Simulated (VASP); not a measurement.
# Electron bands of MgTe

MgTe, hexagonal, space group P6₃mc (No. 186); a = 4.520 Å and c = 7.330 Å. The plot shows bands taken from an r²SCAN calculation by VASP (a plane-wave cutoff of 350 eV and 6 × 6 × 4 k-points). Dots are the computed points. Zero is the top of the valence band.

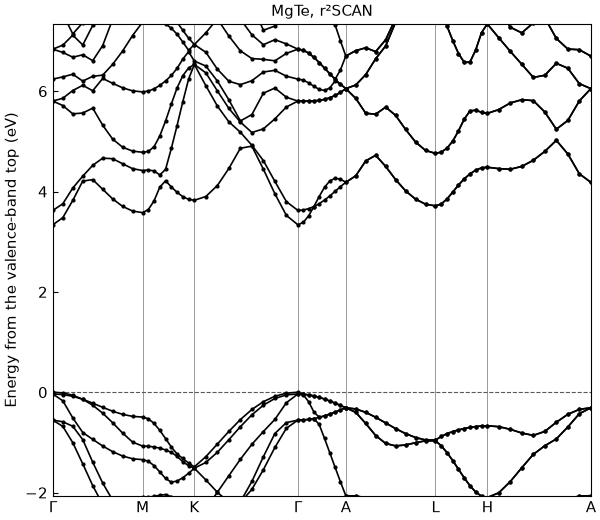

Both band edges lie at Γ on this path. The smallest gap on the path, 3.34 eV, is a vertical one to within 0.01 eV. The run leaves out spin–orbit coupling, which for Te splits and shifts bands noticeably.

```
point  highest filled (eV)  lowest empty (eV)  difference (eV)
    Γ                 0.00               3.34             3.34
    M                −0.50               3.58             4.08
    K                −1.49               3.83             5.31
    A                −0.31               4.18             4.49
    L                −0.95               3.71             4.67
    H                −0.67               4.48             5.15
```

Run time: 40 s on 8 MPI ranks of Intel Xeon Platinum 8488C (Sapphire Rapids), shared host (VASP, SCF and bands, r2SCAN, MgTe, 4 atoms, k-mesh 6×6×4, cutoff 350 eV).
